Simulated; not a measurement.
SrTiO3

The calculation's input:

```
crystal:
  lattice:
    - [3.9068514982, 0.0, 0.0]
    - [0.0, 3.9068514982, 0.0]
    - [0.0, 0.0, 3.9068514982]
  atoms:
    - { symbol: Sr, position: [0.5, 0.5, 0.5] }
    - { symbol: Ti, position: [0.0, 0.0, 0.0] }
    - { symbol: O, position: [0.5, 0.0, 0.0] }
    - { symbol: O, position: [0.0, 0.5, 0.0] }
    - { symbol: O, position: [0.0, 0.0, 0.5] }
  host: atoms
kpoints:
  mp_grid: { grid: [4, 4, 4] }
  band_path:
    path: [[0.0, 0.0, 0.0], [0.0, 0.5, 0.0], [0.5, 0.5, 0.0], [0.5, 0.5, 0.5]]
    npoints: 1
hamiltonian:
  xc:
    exchange: pbe
    correlation: pbe
    exx: { coeff: inverse_dielectric }
scf:
  occupations: { method: fixed }
  n_extra_bands: 5
output:
  forces: true
  stress: true
  eigenvalues: true
  write_density: true
  write_potential: true
  elf: true
  volumetric_format: npy
```

Run with:

```sh
dft run input.yaml --threads 4 --pin off --max-ram 9216MiB --backend cpu --events-out ev --progress --plain --runs-dir out
```

Below, planes, directions and counts refer to the conventional cell (a = 3.91 Å, b = 3.91 Å, c = 3.91 Å, α = 90.00°, β = 90.00°, γ = 90.00°).

Space group Pm-3m; started from the measured structure prototype, which need not be the ambient phase; computed without spin polarisation.

Theory: DFT, dielectric-dependent PBE0 (fraction 1/eps_inf of PBE), plane waves, PAW.

Q: What will maps of the valence pseudo-density and electron localisation function show?

A: Ti–O (1.95 Å): ρ is about 0.71 e/Å³ halfway; the ELF peaks at about 0.85 in the valence shell of O, 0.6 Å from its nucleus, and is about 0.20 at the midpoint; no localised pair shows between them.
Sr–O (2.76 Å): ρ at the midpoint is about 0.14 e/Å³; the ELF is about 0.05 at the midpoint; a closed-shell, largely ionic contact.

Q: Metal or insulator at this level of theory?

A: It is gapped, with a Kohn–Sham gap of 3.2 eV on the k-point mesh (the band edges may lie off the mesh, which would make the gap smaller).

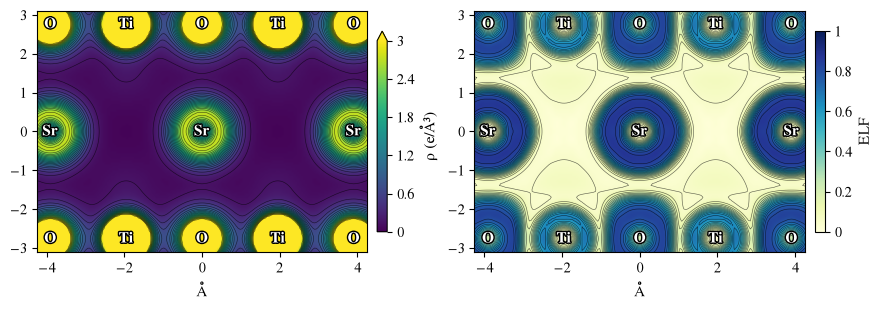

Computed valence pseudo-density and electron localisation function on the (101̄) plane of the conventional cell, in this order. 

Core electrons are frozen (PAW), and the valence fields are smoothed inside the atomic spheres.

Time and hardware: the run behind this (5 atoms in its input) took 13 s of wall time on 4 threads of Intel Xeon 6975P-C (Granite Rapids), with a peak memory of 1.1 GiB. The machine was shared, so the time is rough. The program was a development build.
